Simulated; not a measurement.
# How GaP (F-43m) expands on warming, part 3 of 4

Wanted: α(T), C_P(T) and B(T) of GaP in the quasi-harmonic approximation.

Measurements to reproduce:
- volume expansion coefficient 15.9 1e-6/K, heat capacity C_P per formula unit 44.2 J/mol/K and bulk modulus 88.7 GPa near room temperature (given in “High-Throughput Prediction of Finite-Temperature Properties using the Quasi-Harmonic Approximation”, 2016, arXiv:1603.06924)

DFT LDA, scalar-relativistic, plane waves, PAW (the session's first sound run).

So far, isothermal bulk modulus at 298 K (GPa): step 5 (phonons on strained cells, functional LDA, q-mesh 2×2×2) 86.7. Also gap on the k-mesh (eV): step 2 (probe on a coarse mesh) 1.49; step 3 (relaxation) 1.43; step 5 1.43.

## 6. Phonons on strained cells, q-mesh 4×4×4

Thermal expansion follows from how the free energy of the vibrations (and of the electrons in a metal) changes with strain, so the program makes strained cells, their phonons and a fit in one run.

Contents of input.yaml:

```yaml
crystal:
  lattice:
    - [0.0, 2.6956500659, 2.6956500659]
    - [2.6956500659, 0.0, 2.6956500659]
    - [2.6956500659, 2.6956500659, 0.0]
  atoms:
    - { symbol: Ga, position: [0.0, 0.0, 0.0] }
    - { symbol: P, position: [0.25, 0.25, 0.25] }
kpoints:
  mp_grid: { grid: [8, 8, 8] }
hamiltonian:
  xc: lda
scf:
  occupations: { method: fixed }
output:
  eigenvalues: true
phonons:
  method: dfpt
  qmesh: [4, 4, 4]
  temperatures: { t_max: 800.0, t_step: 50 }
  thermal_expansion: {}
```

The run is started by

```sh
dft run input.yaml --threads 4 --pin off --max-ram 16384MiB --backend cpu --events-out ev --progress --plain --runs-dir out
```

Numbers of over 12 decimals in the logs are rounded to 6 here.

The program printed:

```text
[...]
Crystal: 2 atoms, lattice volume = 39.176 Å³
Basis set: ecut = 487.2 eV, 941 PW (Γ), exchange–correlation on 60×60×60 points (8 copies of the dense FFT grid, shifted against one another)
Bands: 13, of which v1, the nominal top of the filled ones, is band 9 counted from 1 (8 counted from 0)
Symmetry: 24 space group operations
[...]
k-points: 29 of 512 (time reversal used)
[...]
SCF iter   1: F=—  HF=-4433.772982 eV  |F-HF|=—  |Δ(HF+E_count)|=         —  Δρ=6.31e-3  dr2=1.57e-2  ethr=1.77e-3  ⟨swp⟩=5.1  Hψ=2011  notcnv=0  defer=51
[...]
SCF iter   8: F=-4433.766926 eV  HF=-4433.766926 eV  |F-HF|=1.82e-12  |Δ(HF+E_count)|=  3.09e-11  Δρ=2.29e-8  dr2=1.08e-13  ethr=1.00e-12  ⟨swp⟩=10.6  Hψ=2614  notcnv=0
SCF 1 converged in 8 iterations: F = -4433.766926 eV  dr2 = 1.08e-13
[...]
relax step   1: F+E_penalty+E_count = -4433.76692598 eV  Δ(F+E_penalty+E_count) = +0.000e0 eV  max|allowed force component| = 2.868e-16 eV/Å  Δτ_max = 0.0000 Å  (8 SCF iters, accepted)
SCF converged after 8 iterations
Free energy (F): -4433.766926 eV
[...]
Internal energy: -4433.766926 eV  (E = F + TS)
E sigma→0 (E₀):  -4433.766926 eV
Fermi energy:    7.260953 eV
[...]
--- Stress (GPa, compression-positive) ---
       -0.011953      -0.000000      -0.000000
       -0.000000      -0.011953       0.000000
        0.000000       0.000000      -0.011953
  P = ⅓ Tr σ = -0.0120 GPa (-0.120 kbar)
--- Band table (eV; the first three rows and the last of 29) ---
  k-point 0: bands = [... 5 lower, -5.5089, 7.2610, 7.2610, 7.2610, 9.1422, 11.0384, 11.0384, 11.0384]
  k-point 1: bands = [... 5 lower, -5.2977, 5.5789, 7.0145, 7.0145, 9.7183, 11.4057, 11.4057, 11.6759]
  k-point 2: bands = [... 5 lower, -4.6977, 3.2509, 6.5574, 6.5574, 9.3630, 11.9246, 11.9246, 13.6082]
  k-point 28: bands = [... 5 lower, -2.2473, 0.4737, 3.4831, 3.6262, 11.8594, 12.1652, 13.2562, 13.3178]
── thermal expansion: 3 new cells, 3 in all ──
thermal expansion: relaxation of cell 2
thermal expansion: relaxation of cell 3
── thermal expansion: 2 new cells, 5 in all ──
thermal expansion: relaxation of cell 4
thermal expansion: lower-state search of cell 4
thermal expansion: phonons of cell 4
thermal expansion: relaxation of cell 5
thermal expansion: phonons of cell 5
── thermal expansion: 5 new cells, 10 in all ──
thermal expansion: relaxation of cell 6
thermal expansion: relaxation of cell 7
thermal expansion: relaxation of cell 8
thermal expansion: relaxation of cell 9
thermal expansion: relaxation of cell 10
thermal expansion: phonons of cell 6
thermal expansion: phonons of cell 7
--- Relaxed structure (1 steps of the walk, 1 accepted, 0 SCFs on fresh bases) ---
  F+E_penalty+E_count = -4433.76692598 eV   max|allowed force component| = 2.868e-16 eV/Å
  atoms:
    - { symbol: Ga, position: [0.0, 0.0, 0.0] }
    - { symbol: P, position: [0.25, 0.25, 0.25] }
--- Thermal expansion: 10 cells in 3 rounds, 0 GPa ---
  no lower state was reached at cell 4
  without vibrations: a 3.81206, b 3.81206, c 3.81206 Å, V 39.1708 Å³, B 90.18 GPa
  at 0 K: a 3.81791, b 3.81791, c 3.81791 Å, V 39.3515 Å³, B 88.83 GPa
  zero-point expansion: a +0.154, b +0.154, c +0.154, V +0.461 %
[...]
0.00    3.81791    3.81791    3.81791    39.3515 |    0.00    0.00    0.00    0.00 |    7.03 |     0.000     0.000 |    88.83    88.83
   100.00    3.81796    3.81796    3.81796    39.3530 |    1.02    1.02    1.02    3.05 |   10.39 |    21.920    21.918 |    88.59    88.60
   200.00    3.81892    3.81892    3.81892    39.3828 |    3.74    3.74    3.74   11.22 |   13.29 |    37.456    37.403 |    87.80    87.92
   298.15    3.82058    3.82058    3.82058    39.4342 |    4.96    4.96    4.96   14.89 |       - |    43.542    43.406 |    86.86    87.13
   350.00    3.82160    3.82160    3.82160    39.4658 |    5.33    5.33    5.33   15.98 |   15.47 |    45.208    45.024 |    86.34    86.69
   450.00    3.82373    3.82373    3.82373    39.5318 |    5.78    5.78    5.78   17.33 |   16.31 |    47.118    46.844 |    85.31    85.81
   550.00    3.82600    3.82600    3.82600    39.6023 |    6.07    6.07    6.07   18.21 |   16.92 |    48.184    47.818 |    84.28    84.93
   650.00    3.82837    3.82837    3.82837    39.6758 |    6.29    6.29    6.29   18.87 |   17.41 |    48.855    48.395 |    83.24    84.03
   750.00    3.83081    3.83081    3.83081    39.7519 |    6.47    6.47    6.47   19.41 |   17.83 |    49.319    48.763 |    82.20    83.14
   800.00    3.83206    3.83206    3.83206    39.7907 |    6.55    6.55    6.55   19.66 |   18.02 |    49.503    48.898 |    81.68    82.69
[...]
vibrations' free energy: its fit passes through its cells
  the electrons' free energy at temperature is not in it: every band gap is over 0.83 eV
  free energies summed between the sampled wave vectors
[...]
band gaps on the cells' k-points are 1.367 to 1.490 eV
```

Wall time 7.1 min (4 threads of Arm Neoverse V1, shared host); peak memory 1.1 GiB; 27 min of CPU time.

Numbers from this step:

| Quantity | Value |
| --- | --- |
| volume expansion coefficient at 298 K | 14.89 1e-6/K |
| C_P at 298 K | 21.77 J/mol-atom/K |
| entropy at 298 K | 25.93 J/mol-atom/K |
| isothermal bulk modulus at 298 K | 86.86 GPa |
| Grüneisen parameter at 298 K | 0.7077 |
| volume at 298 K | 19.72 Å³/atom |
| principal linear expansion coefficients at 298 K | 4.964, 4.964, 4.964 1e-6/K |

Strained cells of the study; zero-point energy where phonons were solved; the pressures are stresses at a fixed cutoff and can carry an offset from the finite basis. Expansion cells, by row:

```
cell  |a| (Å)  |b| (Å)  |c| (Å)  V (Å³/atom)  E - E_lowest (meV/atom)  pressure, compression positive (GPa)  gap (eV)  zero-point energy (meV/atom)
   1    3.812    3.812    3.812        19.59                        0                                -0.025     1.431                             -
   2    3.843    3.843    3.843        20.06                    3.122                                -2.067     1.478                             -
   3    3.782    3.782    3.782        19.13                    3.177                                 2.247      1.38                             -
   4    3.812    3.812    3.812        19.59                        0                                -0.035     1.431                         46.62
   5    3.831    3.831    3.831        19.89                    1.257                                -1.338     1.462                         45.87
   6    3.821    3.821    3.821        19.73                    0.292                                 -0.66     1.446                         46.26
   7    3.839    3.839    3.839        20.01                    2.479                                -1.852     1.474                         45.55
   8    3.775    3.775    3.775        19.01                    4.978                                 2.846     1.367                             -
   9    3.793    3.793    3.793         19.3                    1.208                                 1.359       1.4                             -
  10    3.853    3.853    3.853        20.22                     5.49                                -2.697      1.49                             -
```

Quasi-harmonic; a, b, c are the run's own cell vectors. Expansion, by row:

| T (K) | a (Å) | b (Å) | c (Å) | alpha (deg) | beta (deg) | gamma (deg) | cell volume (Å³/cell) | alpha_a (1e-6/K) | alpha_b (1e-6/K) | alpha_c (1e-6/K) | alpha_V (1e-6/K) | C_P (J/mol-atom/K) | C_V (J/mol-atom/K) | S (J/mol-atom/K) | B_T (GPa) | B_S (GPa) | Grueneisen | extrapolation | fit error (1e-6/K) |
| --- | --- | --- | --- | --- | --- | --- | --- | --- | --- | --- | --- | --- | --- | --- | --- | --- | --- | --- | --- |
| 0 | 3.818 | 3.818 | 3.818 | 60 | 60 | 60 | 39.35 | 0 | 0 | 0 | 0 | 0 | 0 | 0 | 88.83 | 88.83 | - | 0 | 0 |
| 50 | 3.818 | 3.818 | 3.818 | 60 | 60 | 60 | 39.35 | -0.15 | -0.15 | -0.15 | -0.44 | 4.775 | 4.775 | 2.155 | 88.8 | 88.8 | -0.096 | 0 | 0 |
| 100 | 3.818 | 3.818 | 3.818 | 60 | 60 | 60 | 39.35 | 1.02 | 1.02 | 1.02 | 3.05 | 10.96 | 10.96 | 7.441 | 88.59 | 88.6 | 0.292 | 0 | 0 |
| 150 | 3.818 | 3.818 | 3.818 | 60 | 60 | 60 | 39.36 | 2.6 | 2.6 | 2.6 | 7.8 | 15.68 | 15.67 | 12.84 | 88.24 | 88.29 | 0.52 | 0 | 0 |
| 200 | 3.819 | 3.819 | 3.819 | 60 | 60 | 60 | 39.38 | 3.74 | 3.74 | 3.74 | 11.22 | 18.73 | 18.7 | 17.8 | 87.8 | 87.92 | 0.625 | 0 | 0.01 |
| 250 | 3.82 | 3.82 | 3.82 | 60 | 60 | 60 | 39.41 | 4.48 | 4.48 | 4.48 | 13.45 | 20.61 | 20.56 | 22.2 | 87.33 | 87.53 | 0.678 | 0 | 0.01 |
| 298.1 | 3.821 | 3.821 | 3.821 | 60 | 60 | 60 | 39.43 | 4.96 | 4.96 | 4.96 | 14.89 | 21.77 | 21.7 | 25.93 | 86.86 | 87.13 | 0.708 | 0 | 0.01 |
| 300 | 3.821 | 3.821 | 3.821 | 60 | 60 | 60 | 39.44 | 4.98 | 4.98 | 4.98 | 14.94 | 21.81 | 21.74 | 26.07 | 86.84 | 87.11 | 0.709 | 0 | 0.01 |
| 350 | 3.822 | 3.822 | 3.822 | 60 | 60 | 60 | 39.47 | 5.33 | 5.33 | 5.33 | 15.98 | 22.6 | 22.51 | 29.5 | 86.34 | 86.69 | 0.728 | 0 | 0.01 |
| 400 | 3.823 | 3.823 | 3.823 | 60 | 60 | 60 | 39.5 | 5.58 | 5.58 | 5.58 | 16.74 | 23.16 | 23.04 | 32.55 | 85.83 | 86.25 | 0.742 | 0 | 0.01 |
| 450 | 3.824 | 3.824 | 3.824 | 60 | 60 | 60 | 39.53 | 5.78 | 5.78 | 5.78 | 17.33 | 23.56 | 23.42 | 35.3 | 85.31 | 85.81 | 0.752 | 0 | 0.01 |
| 500 | 3.825 | 3.825 | 3.825 | 60 | 60 | 60 | 39.57 | 5.94 | 5.94 | 5.94 | 17.81 | 23.86 | 23.7 | 37.8 | 84.8 | 85.37 | 0.759 | 0 | 0.01 |
| 550 | 3.826 | 3.826 | 3.826 | 60 | 60 | 60 | 39.6 | 6.07 | 6.07 | 6.07 | 18.21 | 24.09 | 23.91 | 40.09 | 84.28 | 84.93 | 0.766 | 0 | 0.01 |
| 600 | 3.827 | 3.827 | 3.827 | 60 | 60 | 60 | 39.64 | 6.19 | 6.19 | 6.19 | 18.56 | 24.28 | 24.07 | 42.19 | 83.76 | 84.48 | 0.771 | 0 | 0.01 |
| 650 | 3.828 | 3.828 | 3.828 | 60 | 60 | 60 | 39.68 | 6.29 | 6.29 | 6.29 | 18.87 | 24.43 | 24.2 | 44.14 | 83.24 | 84.03 | 0.776 | 0 | 0.01 |
| 700 | 3.83 | 3.83 | 3.83 | 60 | 60 | 60 | 39.71 | 6.38 | 6.38 | 6.38 | 19.15 | 24.55 | 24.3 | 45.96 | 82.72 | 83.58 | 0.78 | 0 | 0.02 |
| 750 | 3.831 | 3.831 | 3.831 | 60 | 60 | 60 | 39.75 | 6.47 | 6.47 | 6.47 | 19.41 | 24.66 | 24.38 | 47.65 | 82.2 | 83.14 | 0.783 | 0 | 0.03 |
| 800 | 3.832 | 3.832 | 3.832 | 60 | 60 | 60 | 39.79 | 6.55 | 6.55 | 6.55 | 19.66 | 24.75 | 24.45 | 49.25 | 81.68 | 82.69 | 0.787 | 0 | 0.04 |

The expansion coefficient by temperature; values in 1e-6/K:

```
temperature (K)  volume  principal 1
              0       0            0
             50   -0.44        -0.15
            100    3.05         1.02
            150     7.8          2.6
            200    11.2         3.74
            250    13.4         4.48
            298    14.9         4.96
            300    14.9         4.98
            350    16.0         5.33
            400    16.7         5.58
            450    17.3         5.78
            500    17.8         5.94
            550    18.2         6.07
            600    18.6         6.19
            650    18.9         6.29
            700    19.1         6.38
            750    19.4         6.47
            800    19.7         6.55
```

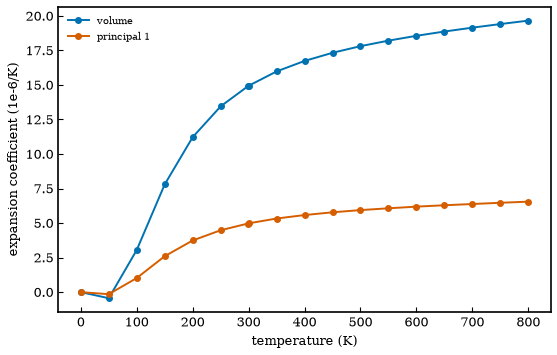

Expansion coefficient against temperature.

Changing the q-mesh (2×2×2 → 4×4×4) takes the volume expansion at 298 K from 11.3 to 14.9 × 10⁻⁶/K and B_T from 86.7 to 86.9 GPa.

## 7. A new level, relaxed again

The functional, the potentials or the cutoff change, so the crystal is relaxed again at the new setting.

This step: DFT PBE, scalar-relativistic, plane waves, PAW.

input.yaml, the sections that differ from step 6:

```yaml
hamiltonian:
  xc: pbe
output:
  forces: true
  stress: true
  eigenvalues: true
relax:
  adjacent_minimum: "off"
  f_tol: 0.001
  max_steps: 60
  cell: { stress_tol: 0.01 }
# crystal, kpoints, scf: as in step 6
# phonons: removed
```

Total energies of two functionals don't compare.

The program printed:

```text
[...]
Crystal: 2 atoms, lattice volume = 39.176 Å³
Basis set: ecut = 420 eV, 749 PW (Γ), exchange–correlation on 54×54×54 points (8 copies of the dense FFT grid, shifted against one another)
Bands: 13, of which v1, the nominal top of the filled ones, is band 9 counted from 1 (8 counted from 0)
Symmetry: 24 space group operations
[...]
k-points: 29 of 512 (time reversal used)
[...]
SCF iter   1: F=—  HF=-4539.516387 eV  |F-HF|=—  |Δ(HF+E_count)|=         —  Δρ=1.55e-3  dr2=1.23e-3  ethr=1.77e-3  ⟨swp⟩=5.0  Hψ=2001  notcnv=0  defer=50
[...]
SCF iter   6: F=-4539.515235 eV  HF=-4539.515235 eV  |F-HF|=3.54e-8  |Δ(HF+E_count)|=   4.34e-7  Δρ=1.74e-5  dr2=6.24e-8  ethr=5.56e-10  ⟨swp⟩=9.2  Hψ=2366  notcnv=0
SCF 1 converged in 6 iterations: F = -4539.515235 eV  dr2 = 6.24e-8
[...]
relax step   1: F+E_penalty+E_count = -4539.51523526 eV  Δ(F+E_penalty+E_count) = +0.000e0 eV  max|allowed force component| = 2.591e-16 eV/Å  Δτ_max = 0.0000 Å  P = +5.600 GPa  Ω = 39.176 Å³  (6 SCF iters, dr2 threshold 1.00e-7 eV, accepted)
Crystal: 2 atoms, lattice volume = 40.864 Å³
Basis set: ecut = 420 eV, 821 PW (Γ), exchange–correlation on 54×54×54 points (8 copies of the dense FFT grid, shifted against one another)
[...]
SCF iter   6: F=-4539.552398 eV  HF=-4539.552398 eV  |F-HF|=2.84e-9  |Δ(HF+E_count)|=   4.11e-7  Δρ=1.96e-6  dr2=1.30e-9  ethr=1.11e-9  ⟨swp⟩=8.8  Hψ=2339  notcnv=0
SCF 2 converged in 6 iterations: F = -4539.552398 eV  dr2 = 1.30e-9
relax step   2: F+E_penalty+E_count = -4539.55239771 eV  Δ(F+E_penalty+E_count) = -3.716e-2 eV  max|allowed force component| = 8.789e-17 eV/Å  Δτ_max = 0.0000 Å  P = +1.688 GPa  Ω = 40.864 Å³  energy of the carried Pulay correction = -4.663e-4 eV  (6 SCF iters, dr2 threshold 2.00e-7 eV, accepted)
Crystal: 2 atoms, lattice volume = 41.638 Å³
Basis set: ecut = 420 eV, 869 PW (Γ), exchange–correlation on 54×54×54 points (8 copies of the dense FFT grid, shifted against one another)
[...]
SCF iter   5: F=-4539.556599 eV  HF=-4539.556599 eV  |F-HF|=6.43e-8  |Δ(HF+E_count)|=   3.45e-8  Δρ=1.28e-5  dr2=4.51e-8  ethr=1.11e-9  ⟨swp⟩=8.4  Hψ=2557  notcnv=0
SCF 3 converged in 5 iterations: F = -4539.556599 eV  dr2 = 4.51e-8
relax step   3: F+E_penalty+E_count = -4539.55659895 eV  Δ(F+E_penalty+E_count) = -4.201e-3 eV  max|allowed force component| = 4.163e-17 eV/Å  Δτ_max = 0.0000 Å  P = +0.163 GPa  Ω = 41.638 Å³  energy of the carried Pulay correction = -6.735e-4 eV  (5 SCF iters, dr2 threshold 2.00e-7 eV, accepted)
[...]
relax step   4: F+E_penalty+E_count = -4539.55662147 eV  Δ(F+E_penalty+E_count) = -2.252e-5 eV  max|allowed force component| = 4.279e-17 eV/Å  Δτ_max = 0.0000 Å  P = +0.006 GPa  Ω = 41.722 Å³  energy of the carried Pulay correction = -6.960e-4 eV  (4 SCF iters, dr2 threshold 6.67e-8 eV, accepted)
[...]
relax step   5: F+E_penalty+E_count = -4539.55739445 eV  Δ(F+E_penalty+E_count) = -7.730e-4 eV  max|allowed force component| = 6.014e-17 eV/Å  Δτ_max = 0.0000 Å  P = +0.017 GPa  Ω = 41.722 Å³  stress off target by 1.72e-2 GPa  SCF on the basis re-selected at this cell (its energy is not comparable with the rows above)  (7 SCF iters)
[...]
relax step   6: F+E_penalty+E_count = -4539.55739272 eV  Δ(F+E_penalty+E_count) = +1.730e-6 eV  max|allowed force component| = 2.891e-17 eV/Å  Δτ_max = 0.0000 Å  P = +0.000 GPa  Ω = 41.732 Å³  energy of the carried Pulay correction = -2.230e-6 eV  (4 SCF iters, dr2 threshold 7.39e-10 eV, accepted)
[...]
SCF iter   6: F=-4539.557393 eV  HF=-4539.557393 eV  |F-HF|=9.09e-13  |Δ(HF+E_count)|=  9.09e-13  Δρ=7.07e-9  dr2=2.06e-14  ethr=1.00e-12  ⟨swp⟩=5.0  Hψ=1299  notcnv=0
SCF 7 converged in 6 iterations: F = -4539.557393 eV  dr2 = 2.06e-14
relax step   7: F+E_penalty+E_count = -4539.55739272 eV  Δ(F+E_penalty+E_count) = +7.276e-12 eV  max|allowed force component| = 6.245e-17 eV/Å  Δτ_max = 0.0000 Å  P = +0.000 GPa  Ω = 41.732 Å³  stress off target by 1.63e-4 GPa  SCF on the basis re-selected at this cell (its energy is not comparable with the rows above)  (6 SCF iters)
[...]
SCF converged after 6 iterations
Free energy (F): -4539.557393 eV
[...]
Internal energy: -4539.557393 eV  (E = F + TS)
E sigma→0 (E₀):  -4539.557393 eV
Fermi energy:    6.707101 eV
[...]
--- Stress (GPa, compression-positive) ---
        0.000163      -0.000000      -0.000000
       -0.000000       0.000163       0.000000
       -0.000000       0.000000       0.000163
  P = ⅓ Tr σ = 0.0002 GPa (0.002 kbar)
--- Band table (eV; the first three rows and the last of 29) ---
  k-point 0: bands = [... 5 lower, -5.5602, 6.7071, 6.7071, 6.7071, 8.2855, 10.5991, 10.5991, 10.5991]
  k-point 1: bands = [... 5 lower, -5.3658, 5.0824, 6.4885, 6.4885, 8.9897, 10.9349, 10.9349, 11.1097]
  k-point 2: bands = [... 5 lower, -4.8155, 2.8976, 6.0731, 6.0731, 8.7582, 11.4307, 11.4307, 12.8997]
  k-point 28: bands = [... 5 lower, -2.6519, 0.2884, 3.2742, 3.4317, 11.4014, 11.4366, 12.7194, 12.8572]
--- Relaxed structure (5 steps of the walk, 5 accepted, 2 SCFs on fresh bases) ---
[...]
cell:  # Å, volume = 41.7316 Å³
    - [0, 2.753034, 2.753034]
    - [2.753034, 0, 2.753034]
    - [2.753034, 2.753034, 0]
  atoms:
    - { symbol: Ga, position: [0, 0, 0] }
    - { symbol: P, position: [0.250000, 0.250000, 0.250000] }
```

Run time: 4.1 s. Hardware: 4 threads; peak memory 0.33 GiB; 14 s of CPU time.

The steps of the relaxation:

| step | energy less that of the first step (eV) | largest force component (eV/Å) | pressure (GPa) | volume (Å³) |
| --- | --- | --- | --- | --- |
| 1 | 0.0000 | 0.0000 | 5.60 | 39.18 |
| 2 | -0.0372 | 0.0000 | 1.69 | 40.86 |
| 3 | -0.0414 | 0.0000 | 0.16 | 41.64 |
| 4 | -0.0414 | 0.0000 | 0.01 | 41.72 |
| 5* | -0.0422 | 0.0000 | 0.02 | 41.72 |
| 6 | -0.0422 | 0.0000 | 0.00 | 41.73 |
| 7* | -0.0422 | 0.0000 | 0.00 | 41.73 |

Relaxation steps marked * repeat the geometry before them on a plane-wave basis chosen anew for their cell, so energy and pressure can jump there.

Forces are held to the 24 operations that the run works with; a distortion that breaks them can't arise in this run.

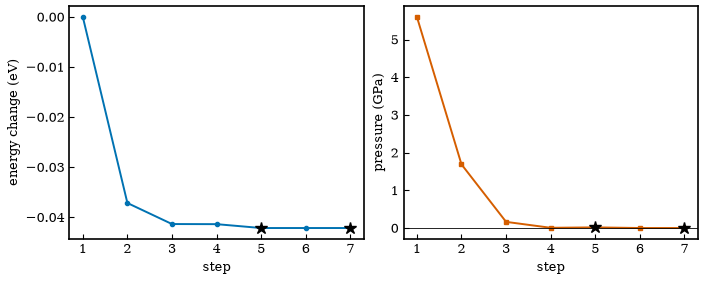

Energy and pressure along the relaxation. Stars mark steps on a basis chosen anew.

```
conventional cell, symmetrised  before  after  change
                         a (Å)   5.391  5.506  +2.1 %
                         b (Å)   5.391  5.506  +2.1 %
                         c (Å)   5.391  5.506  +2.1 %
              volume (Å³/atom)   19.59  20.87  +6.5 %
```

The relaxed structure:

```xyz
2
Lattice="0.0000 2.7530 2.7530 2.7530 0.0000 2.7530 2.7530 2.7530 0.0000" Properties=species:S:1:pos:R:3 pbc="T T T"
Ga    0.0000    0.0000    0.0000
P     1.3765    1.3765    1.3765
```

Numbers from this step:

```yaml
pressure: 1.63e-4 GPa
gap_on_the_k_mesh: 1.578 eV
volume_per_atom: 20.87 Å³
```

The residual pressure is 1.6e-4 GPa, small enough for phonons.

## 8. The quasi-harmonic study, q-mesh 4×4×4

The study relaxes the crystal at several strains, solves the phonons on some of them and minimises the free energy at each temperature (static energy, vibrations, the electrons in a metal, and PV under a set pressure); the q-mesh sets how far the force constants reach.

input.yaml, the sections that differ from step 7:

```yaml
crystal:
  lattice:
    - [0.0, 2.7530339989, 2.7530339989]
    - [2.7530339989, 0.0, 2.7530339989]
    - [2.7530339989, 2.7530339989, 0.0]
  atoms:
    - { symbol: Ga, position: [0.0, 0.0, 0.0] }
    - { symbol: P, position: [0.25, 0.25, 0.25] }
output:
  eigenvalues: true
phonons:
  method: dfpt
  qmesh: [4, 4, 4]
  temperatures: { t_max: 800.0, t_step: 50 }
  thermal_expansion: {}
# kpoints, hamiltonian, scf: as in step 7
# relax: removed
```

The program printed:

```text
[...]
Crystal: 2 atoms, lattice volume = 41.732 Å³
Basis set: ecut = 487.2 eV, 965 PW (Γ), exchange–correlation on 60×60×60 points (8 copies of the dense FFT grid, shifted against one another)
Bands: 13, of which v1, the nominal top of the filled ones, is band 9 counted from 1 (8 counted from 0)
Symmetry: 24 space group operations
[...]
800.00    3.91769    3.91769    3.91769    42.5181 |    7.94    7.94    7.94   23.81 |   21.94 |    49.799    49.002 |    68.71    69.83
[...]
vibrations' free energy: its fit passes through its cells
  the electrons' free energy at temperature is not in it: every band gap is over 0.83 eV
  free energies summed between the sampled wave vectors
[...]
band gaps on the cells' k-points are 1.273 to 1.653 eV
[key lines of the parts left out:]
SCF converged after 9 iterations
Free energy (F): -4539.558995 eV
Fermi energy:    6.706657 eV
P = ⅓ Tr σ = -0.0024 GPa (-0.024 kbar)
```

It took 7.1 min on 4 threads; peak memory 1.2 GiB.

Changing the level of theory (LDA → PBE) takes the volume expansion at 298 K from 14.9 to 18.5 × 10⁻⁶/K and B_T from 86.9 to 73.7 GPa.

[end of part 3 of 4]

[Logs are printed without paths, hosts, clocks, repeated set-up lines and the standing remarks that a program may print on its own settings, such as how far it seeks lower states.]

[Hosts, paths, dates, database ids (printed as entryN), source tags and the programs' standing remarks are cut or masked in the printed files.]

[A step with changed settings may run another functional than the one named; its input shows which.]
